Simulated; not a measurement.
**Run report: Si₆N, geometry relaxation (part 1 of 3)**

System: Si₆N (slab, 7 atoms in the cell).
Method: DFT PBE, scalar-relativistic, plane waves, PAW, PAW set soft_1, spin-polarised.

The structure derives from an entry of the Crystallography Open Database. The input holds or restrains some coordinates. Forces given for the steps count only the free coordinates. Figures and captions count atoms from 1; the log counts them from 0 in places.

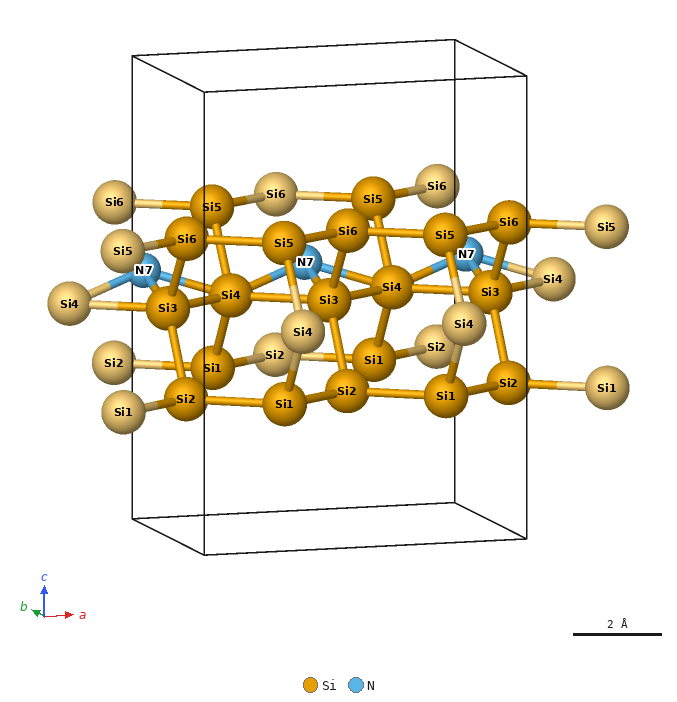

Figure 1. The input geometry (ball-and-stick view of the 2 × 1 repeat of the cell, with the vacuum cut short, seen slightly off an axis; neighbours outside the cell are drawn fainter; atoms are numbered from 1 in the order of the input). An atom can appear more than once, as a periodic image.

## Results in brief

| quantity | value |
| --- | --- |
| outcome | converged under the restraints of the input |
| electrons treated | 29 |
| free energy | −4192.2413 eV |
| work function, top face | 4.72 eV |
| work function, bottom face | 4.72 eV |
| Fermi energy | −1.305 eV |
| gap on the k-point mesh | none (metallic) |
| net moment of the cell | 0.02 μB |
| integrated absolute moment | 0.10 μB |
| final volume | 406.65 Å³ |
| work function (upper face) | 4.72 eV |
| largest force (length of the vector) at the end, held atoms and coordinates included | 1.244 eV/Å |
| hardware | 2 threads of Arm Neoverse V2, 24 GiB of memory available, shared host |
| wall time | 2.9 min (CPU time 5.8 min) |
| peak memory | 0.64 GiB |

## Remarks

Warnings of the run: some starting moments were not kept; the exchange-correlation potential is rough where the density is thin.

## Input
```yaml
crystal:
  lattice:
    - [3.8675355695, 0.0, 0.0]
    - [0.0, 5.4695212554, 0.0]
    - [0.0, 0.0, 19.2238421361]
  atoms:
    - { symbol: Si, position: [0.5, 0.0, 0.2080749505] }
    - { symbol: Si, position: [0.0, 0.25, 0.2080749505] }
    - { symbol: Si, position: [0.0, 0.5024402202, 0.3062860998] }
    - { symbol: Si, position: [0.5, 0.7475597798, 0.3062860998] }
    - { symbol: Si, position: [0.5, 0.0098635024, 0.4017845174] }
    - { symbol: Si, position: [0.0, 0.2401364976, 0.4017845174] }
    - { symbol: "N", position: [1.0, 0.8431968357, 0.3373254806], spin: 3.0 }
basis:
  ecutwfc: 420
kpoints:
  mp_grid: { grid: [7, 5, 1] }
hamiltonian:
  xc: pbe
  pseudopotentials: { kind: paw, paw: { folder: soft_1 } }
scf:
  occupations: { method: gaussian, width: 0.05 }
output:
  forces: true
  eigenvalues: true
  populations: true
  write_density: true
  write_potential: true
  elf: true
  volumetric_format: npy
magnetization:
  spin_polarized: true
relax:
  adjacent_minimum: "off"
  f_tol: 0.025
  max_steps: 16
  constraints: [{ sites: [0, 1, 2, 3, 4, 5] }, { sites: [6], fix: xy }]
efield:
  axis: 3
  dipole_correction: true
  ramp_width: 0.04
```

Run as:
```bash
dft run input.yaml --threads 2 --pin off --max-ram 6144MiB --backend cpu --events-out ev --progress --plain --runs-dir out
```

## The program's output
```
Engine: dft, aarch64-unknown-linux-gnu
Pseudopotentials: kind: paw
Pseudopotential: Si, paw, valence charge 4, recommended cutoff 420 eV (normal), [file]
Pseudopotential: N, paw, valence charge 5, recommended cutoff 420 eV (normal), [file]
Functional definition: PBE
  parameter kappa = 0.804
  parameter beta = 0.06672455060314922
  exchange = pbe_x(kappa = kappa, mu = beta*pi^2/3)
  correlation = pbe_c(beta = beta)
Crystal: 7 atoms, lattice volume = 406.653 Å³
Basis set: ecut = 420 eV, 7971 PW (Γ), exchange–correlation on 54×80×270 points (8 copies of the dense FFT grid, shifted against one another)
Bands: 23, of which v1, the nominal top of the filled ones, is band 15 counted from 1 (14 counted from 0)
Symmetry: 2 space group operations
k-points: 12 of 35 (time reversal used)
Non-local potential: Si, projectors of the file, l = 0: 2, l = 1: 2, l = 2: 1
Non-local potential: N, projectors of the file, l = 0: 2, l = 1: 2, l = 2: 1
PAW form: soft (Blöchl's): semilocal exchange-correlation on the pseudo side does not see the compensation charge
PAW one-centre angular grid: Si, 110 points (default); XC on 64 Gauss nodes
PAW one-centre angular grid: N, 110 points (default); XC on 64 Gauss nodes
Initial density: superposition of atomic densities (neutral atoms: chi_scale 0, normalization atom)
Starting moments: Σ|m| = 3 μB on 1 of 7 sites
Initial wavefunctions: pseudopotential atomic-orbital guess
Functional: x = pbe(κ = 0.804, μ = 0.2195149727645171), c = pbe(β = 0.06672455060314922)
SCF iter   1: F=—  HF=-4191.875847 eV  |F-HF|=—  |Δ(HF+E_count)|=         —  Δρ=3.97e-2 (↑1.63e-2 ↓3.97e-2)  dr2=1.08e1  dr2_m=2.23e0  M=1.034 μB ∫|m|=1.289 μB  β_m=0.30  ethr=3.10e-3  p=-0.000 e·Å  D=-6.11e-7 V/Å  ΔV_dip=0.00 eV  dr2_dipole=2.10e-2  V_vac-E_F(+/−)=6.42/6.42 eV  ⟨swp⟩=12.4  Hψ=4692  notcnv=0  defer=2
efield: sawtooth ramp at fractional position 0.7849 (placed from the atoms, in the widest stretch of the axis that holds none; the zero of the levels goes with the place), width 0.0400; the density the first Hamiltonian is built on has a dipole p = -0.000 e·Å; the dipole correction subtracts the counter field D = -6.11e-7 V/Å, which shifts the + side's vacuum level by +0.00 eV against the − side's; the planar-averaged density in the ramp window peaks in size at 5.9e-7 e/Å³
preconditioner: auto → Resta (q_TF=auto, 1.757 Å⁻¹)  ε∞=2.5  [insulator: Δε(μ)=0.052 eV  Ē_g=7.785 eV  σ=0.050 eV  W_gap=0.53  n_scr=38 (ndim 8)  ℏωp=9.6 eV  f_vac=0.567  D(μ)=3.10/eV (n_scr^D=8)  ε∞_Penn≈2.5  vacuum switching on, ρ_ref=4.4e-3 e/Å³]
spin=Collinear: Resta preconditioning applied to the charge; magnetization (m = ρ↑ − ρ↓) channel mixes plain (no charge-response kernel on spin).
SCF iter   2: F=—  HF=-4191.370549 eV  |F-HF|=—  |Δ(HF+E_count)|=   5.05e-1  Δρ=2.33e-2 (↑2.33e-2 ↓1.54e-2)  dr2=3.20e0  dr2_m=1.14e0  M=0.919 μB ∫|m|=1.216 μB  β_m=0.30  ethr=3.10e-3  p=-0.033 e·Å  D=-1.46e-2 V/Å  ΔV_dip=0.28 eV  dr2_dipole=6.78e-1  V_vac-E_F(+/−)=5.49/5.21 eV  ⟨swp⟩=3.6  Hψ=1388  notcnv=0  defer=68  κ⁻¹=1.0e0(r=1)
preconditioner: auto → LDOS  [metal: Δε(μ)=0.009 eV  Ē_g=7.791 eV  σ=0.050 eV  W_gap=0.11  n_scr=38 (ndim 8)  ℏωp=9.7 eV  f_vac=0.569  D(μ)=3.69/eV (n_scr^D=12)]
spin=Collinear: LDOS preconditioning applied to the charge; magnetization (m = ρ↑ − ρ↓) channel mixes plain (no charge-response kernel on spin).
SCF iter   3: F=—  HF=-4191.536862 eV  |F-HF|=—  |Δ(HF+E_count)|=   1.66e-1  Δρ=1.75e-2 (↑1.37e-2 ↓1.75e-2)  dr2=1.08e0  dr2_m=7.78e-1  M=0.880 μB ∫|m|=1.111 μB  β_m=0.30  ethr=3.10e-3  p=-0.002 e·Å  D=-1.09e-3 V/Å  ΔV_dip=0.02 eV  dr2_dipole=9.70e-2  V_vac-E_F(+/−)=5.46/5.44 eV  ⟨swp⟩=2.7  Hψ=944  notcnv=0  defer=61  κ⁻¹=1.5e-2(r=2)
SCF iter   4: F=—  HF=-4191.615729 eV  |F-HF|=—  |Δ(HF+E_count)|=   7.89e-2  Δρ=1.34e-2 (↑1.34e-2 ↓1.06e-2)  dr2=1.25e-1  dr2_m=5.26e-1  M=0.626 μB ∫|m|=0.902 μB  β_m=0.30  ethr=3.10e-3  p=0.031 e·Å  D=1.40e-2 V/Å  ΔV_dip=-0.27 eV  dr2_dipole=5.29e-3  V_vac-E_F(+/−)=4.66/4.92 eV  ⟨swp⟩=3.3  Hψ=946  notcnv=0  defer=64  κ⁻¹=2.0e-3(r=3)
SCF iter   5: F=—  HF=-4191.768717 eV  |F-HF|=—  |Δ(HF+E_count)|=   1.53e-1  Δρ=1.07e-2 (↑9.60e-3 ↓1.07e-2)  dr2=5.13e-2  dr2_m=3.79e-1  M=0.453 μB ∫|m|=0.744 μB  β_m=0.30  ethr=4.32e-4  p=0.035 e·Å  D=1.56e-2 V/Å  ΔV_dip=-0.30 eV  dr2_dipole=2.50e-3  V_vac-E_F(+/−)=4.72/5.02 eV  ⟨swp⟩=2.5  Hψ=933  notcnv=0  defer=68  κ⁻¹=5.7e-4(r=4)
SCF iter   6: F=—  HF=-4191.879050 eV  |F-HF|=—  |Δ(HF+E_count)|=   1.10e-1  Δρ=8.43e-3 (↑8.43e-3 ↓8.32e-3)  dr2=1.44e-2  dr2_m=2.59e-1  M=0.354 μB ∫|m|=0.639 μB  β_m=0.30  ethr=1.77e-4  p=0.034 e·Å  D=1.51e-2 V/Å  ΔV_dip=-0.29 eV  dr2_dipole=8.03e-5  V_vac-E_F(+/−)=4.66/4.95 eV  ⟨swp⟩=1.9  Hψ=752  notcnv=0  defer=69  κ⁻¹=9.5e-5(r=5)
SCF iter   7: F=—  HF=-4191.953248 eV  |F-HF|=—  |Δ(HF+E_count)|=   7.42e-2  Δρ=6.96e-3 (↑6.75e-3 ↓6.96e-3)  dr2=3.61e-3  dr2_m=1.74e-1  M=0.301 μB ∫|m|=0.564 μB  β_m=0.30  ethr=4.97e-5  p=0.036 e·Å  D=1.59e-2 V/Å  ΔV_dip=-0.31 eV  dr2_dipole=1.88e-5  V_vac-E_F(+/−)=4.59/4.90 eV  ⟨swp⟩=2.0  Hψ=956  notcnv=0  defer=69  κ⁻¹=2.4e-5(r=6)
SCF iter   8: F=—  HF=-4192.002898 eV  |F-HF|=—  |Δ(HF+E_count)|=   4.97e-2  Δρ=5.92e-3 (↑5.40e-3 ↓5.92e-3)  dr2=2.70e-3  dr2_m=1.19e-1  M=0.262 μB ∫|m|=0.503 μB  β_m=0.49  ethr=1.25e-5  p=0.037 e·Å  D=1.62e-2 V/Å  ΔV_dip=-0.31 eV  dr2_dipole=1.81e-5  V_vac-E_F(+/−)=4.57/4.88 eV  ⟨swp⟩=2.0  Hψ=906  notcnv=0  defer=69
Mixer restart at iter 8: flushing history
spin-set hold released at iteration 8 (site moments contracting): the magnetisation degrees of freedom join the quasi-Newton model from the next iteration; the mixer history was flushed
SCF iter   9: F=—  HF=-4192.051038 eV  |F-HF|=—  |Δ(HF+E_count)|=   4.81e-2  Δρ=4.36e-3 (↑3.63e-3 ↓4.36e-3)  dr2=4.91e-3  dr2_m=5.93e-2  M=0.231 μB ∫|m|=0.435 μB  β_m=0.65  ethr=9.31e-6  p=0.037 e·Å  D=1.64e-2 V/Å  ΔV_dip=-0.32 eV  dr2_dipole=6.08e-6  V_vac-E_F(+/−)=4.58/4.89 eV  ⟨swp⟩=2.2  Hψ=986  notcnv=0  defer=69
density mixer auto → msr1: a metal under ldos (density of states about μ 1.03 of a free-electron gas's, 38 screened modes)
SCF iter  10: F=—  HF=-4192.102841 eV  |F-HF|=—  |Δ(HF+E_count)|=   5.18e-2  Δρ=4.21e-4 (↑3.86e-4 ↓4.21e-4)  dr2=1.45e-3  dr2_m=4.39e-4  M=0.187 μB ∫|m|=0.281 μB  β_m=0.80  ethr=9.31e-6  p=0.038 e·Å  D=1.69e-2 V/Å  ΔV_dip=-0.33 eV  dr2_dipole=1.37e-5  V_vac-E_F(+/−)=4.55/4.88 eV  ⟨swp⟩=3.0  Hψ=1410  notcnv=0  defer=71
SCF iter  11: F=—  HF=-4192.106226 eV  |F-HF|=—  |Δ(HF+E_count)|=   3.38e-3  Δρ=2.99e-4 (↑1.50e-4 ↓2.99e-4)  dr2=7.76e-4  dr2_m=1.16e-4  M=0.207 μB ∫|m|=0.288 μB  β_m=0.74  ethr=4.99e-6  p=0.038 e·Å  D=1.71e-2 V/Å  ΔV_dip=-0.33 eV  dr2_dipole=1.70e-5  V_vac-E_F(+/−)=4.53/4.86 eV  ⟨swp⟩=2.0  Hψ=1008  notcnv=0  defer=70
SCF iter  12: F=—  HF=-4192.106434 eV  |F-HF|=—  |Δ(HF+E_count)|=   2.07e-4  Δρ=1.76e-4 (↑7.51e-5 ↓1.76e-4)  dr2=3.14e-4  dr2_m=4.60e-5  M=0.211 μB ∫|m|=0.292 μB  β_m=0.87  ethr=2.68e-6  p=0.038 e·Å  D=1.70e-2 V/Å  ΔV_dip=-0.33 eV  dr2_dipole=5.27e-5  V_vac-E_F(+/−)=4.53/4.85 eV  ⟨swp⟩=2.6  Hψ=754  notcnv=0  defer=70
SCF iter  13: F=—  HF=-4192.106563 eV  |F-HF|=—  |Δ(HF+E_count)|=   1.30e-4  Δρ=1.00e-4 (↑4.95e-5 ↓1.00e-4)  dr2=7.35e-5  dr2_m=1.84e-5  M=0.215 μB ∫|m|=0.297 μB  β_m=0.93  ethr=1.08e-6  p=0.038 e·Å  D=1.69e-2 V/Å  ΔV_dip=-0.32 eV  dr2_dipole=9.48e-6  V_vac-E_F(+/−)=4.52/4.85 eV  ⟨swp⟩=2.6  Hψ=767  notcnv=0  defer=70
SCF iter  14: F=—  HF=-4192.106666 eV  |F-HF|=—  |Δ(HF+E_count)|=   1.03e-4  Δρ=3.48e-5 (↑2.83e-5 ↓3.48e-5)  dr2=3.68e-5  dr2_m=2.23e-6  M=0.219 μB ∫|m|=0.307 μB  β_m=0.90  ethr=2.53e-7  p=0.038 e·Å  D=1.67e-2 V/Å  ΔV_dip=-0.32 eV  dr2_dipole=1.27e-5  V_vac-E_F(+/−)=4.52/4.84 eV  ⟨swp⟩=2.6  Hψ=923  notcnv=0  defer=72
SCF iter  15: F=—  HF=-4192.106675 eV  |F-HF|=—  |Δ(HF+E_count)|=   9.30e-6  Δρ=1.67e-5 (↑1.54e-5 ↓1.67e-5)  dr2=2.18e-6  dr2_m=7.81e-7  M=0.219 μB ∫|m|=0.311 μB  β_m=0.95  ethr=5.39e-8  p=0.037 e·Å  D=1.66e-2 V/Å  ΔV_dip=-0.32 eV  dr2_dipole=1.74e-7  V_vac-E_F(+/−)=4.52/4.83 eV  ⟨swp⟩=22.9  Hψ=6809  notcnv=0
SCF iter  16: F=—  HF=-4192.106680 eV  |F-HF|=—  |Δ(HF+E_count)|=   5.16e-6  Δρ=1.09e-5 (↑9.03e-6 ↓1.09e-5)  dr2=1.13e-6  dr2_m=2.96e-7  M=0.219 μB ∫|m|=0.314 μB  β_m=0.96  ethr=7.51e-9  p=0.037 e·Å  D=1.66e-2 V/Å  ΔV_dip=-0.32 eV  dr2_dipole=2.92e-7  V_vac-E_F(+/−)=4.52/4.83 eV  ⟨swp⟩=15.8  Hψ=5124  notcnv=0
SCF iter  17: F=—  HF=-4192.106682 eV  |F-HF|=—  |Δ(HF+E_count)|=   1.92e-6  Δρ=6.28e-6 (↑6.28e-6 ↓5.85e-6)  dr2=2.00e-7  dr2_m=1.23e-7  M=0.218 μB ∫|m|=0.315 μB  β_m=0.98  ethr=3.88e-9  p=0.037 e·Å  D=1.66e-2 V/Å  ΔV_dip=-0.32 eV  dr2_dipole=7.66e-9  V_vac-E_F(+/−)=4.52/4.83 eV  ⟨swp⟩=14.5  Hψ=4829  notcnv=0
SCF iter  18: F=—  HF=-4192.106683 eV  |F-HF|=—  |Δ(HF+E_count)|=   9.98e-7  Δρ=3.55e-6 (↑3.55e-6 ↓3.03e-6)  dr2=7.79e-8  dr2_m=3.38e-8  M=0.218 μB ∫|m|=0.316 μB  β_m=0.97  ethr=6.88e-10  p=0.037 e·Å  D=1.66e-2 V/Å  ΔV_dip=-0.32 eV  dr2_dipole=5.28e-10  V_vac-E_F(+/−)=4.52/4.83 eV  ⟨swp⟩=13.7  Hψ=4702  notcnv=0
SCF iter  19: F=—  HF=-4192.106684 eV  |F-HF|=—  |Δ(HF+E_count)|=   3.25e-7  Δρ=1.92e-6 (↑1.92e-6 ↓1.72e-6)  dr2=4.91e-8  dr2_m=9.64e-9  M=0.217 μB ∫|m|=0.317 μB  β_m=0.95  ethr=2.69e-10  p=0.037 e·Å  D=1.65e-2 V/Å  ΔV_dip=-0.32 eV  dr2_dipole=8.41e-9  V_vac-E_F(+/−)=4.52/4.83 eV  ⟨swp⟩=13.0  Hψ=4402  notcnv=0
SCF iter  20: F=-4192.106684 eV  HF=-4192.106684 eV  |F-HF|=8.53e-9  |Δ(HF+E_count)|=   7.41e-8  Δρ=1.21e-6 (↑1.21e-6 ↓1.03e-6)  dr2=7.41e-9  dr2_m=3.99e-9  M=0.217 μB ∫|m|=0.317 μB  ethr=1.69e-10  p=0.037 e·Å  D=1.65e-2 V/Å  ΔV_dip=-0.32 eV  dr2_dipole=2.62e-10  V_vac-E_F(+/−)=4.52/4.83 eV  ⟨swp⟩=11.7  Hψ=4058  notcnv=0
SCF 1 converged in 20 iterations: F = -4192.106684 eV  dr2 = 7.41e-9
  greatest PAW one-centre occupation: 0.835 electrons in one spin orbital (limit 2), on the N atom at site 6 (counted from 0), in its partial waves of l = 0
relax step   1: F+E_penalty+E_count = -4192.10668379 eV  Δ(F+E_penalty+E_count) = +0.000e0 eV  max|allowed force component| = 3.391e-1 eV/Å  Δτ_max = 0.0000 Å  (20 SCF iters, dr2 threshold 1.56e-5 eV, accepted)
Initial density: handed on by an earlier stage of this run
Starting moments: Σ|m| = 3 μB on 1 of 7 sites; this step starts from the density that it was given
Initial wavefunctions: those handed on with the density
iter 1 solved again at ethr=1.54e-5 eV; its pass at ethr=3.10e-3 eV (dr2=4.45e-3 eV) is discarded
```
